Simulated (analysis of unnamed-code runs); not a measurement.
# Ti_Al in AlP: formation energy and charge states

Ti on an Al site (Ti_Al) in AlP (F4̄3m), in a supercell of 54 atoms. The energies are PBEsol results of Quantum ESPRESSO. Formation energies are given with chemical potentials of the pure elements. For Al that is the Al-rich limit. Other conditions shift all charge states alike, by an amount that depends on the compounds of Ti too. Each straight piece belongs to one charge state, whose charge is the slope; dots mark the transition levels.

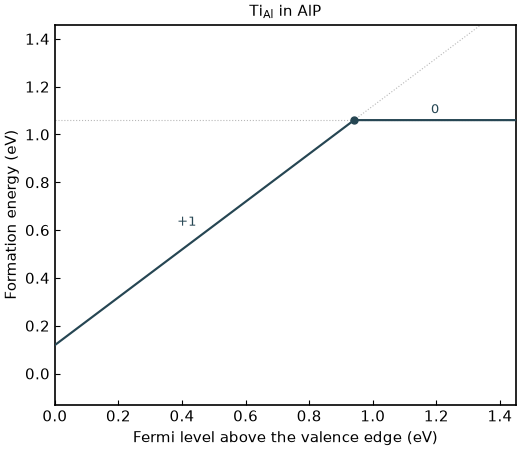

## Questions

1. Which charge state is the lowest with the Fermi level 0.3 eV above the valence edge, and what does the defect cost there?
2. Where is the level ε(+1/0)?
3. Does it act as a donor or an acceptor when the Fermi level is in the middle of the gap?

## Answers

1. +1, at 0.42 eV.
2. 0.94 eV above the valence edge, which is 0.51 eV below the conduction edge.
3. As a donor: it is positively charged.

Charge states from +1 to 0 were run. The corrections for finite cell size reach 0.25 eV. PBEsol gives a gap of 1.45 eV, probably less than the measured one, and it can misplace deep levels by several tenths of an eV. Ti is taken from the pure element. If one of its compounds is more stable under these conditions, the defect costs more, by the same amount in every charge state.

Unless a measurement is named, the values are calculated.

Measured cost of this study's runs, whether or not they are used above (Quantum ESPRESSO's pw.x and pp.x, TiAl26P27, 54 atoms), all on 4 MPI ranks of Arm Neoverse V1, shared host:

| run | level | charge | k-mesh | cutoff | wall time |
| --- | --- | --- | --- | --- | --- |
| relaxation of atoms and post-processing | PBEsol | +1 | – | 367.4 eV | 8.3 min |
| relaxation of atoms and post-processing | PBEsol, spin-polarised | 0 | – | 367.4 eV | 13 min |
| relaxation of atoms and post-processing | PBEsol | +1 | – | 544.2 eV | 18 min |
| SCF and post-processing | PBEsol | +1 | 2×2×2 | 544.2 eV | 9.3 min |
| relaxation of atoms and post-processing | PBEsol, spin-polarised | 0 | – | 544.2 eV | 12 min |
| SCF and post-processing | PBEsol, spin-polarised | 0 | 2×2×2 | 544.2 eV | 20 min |
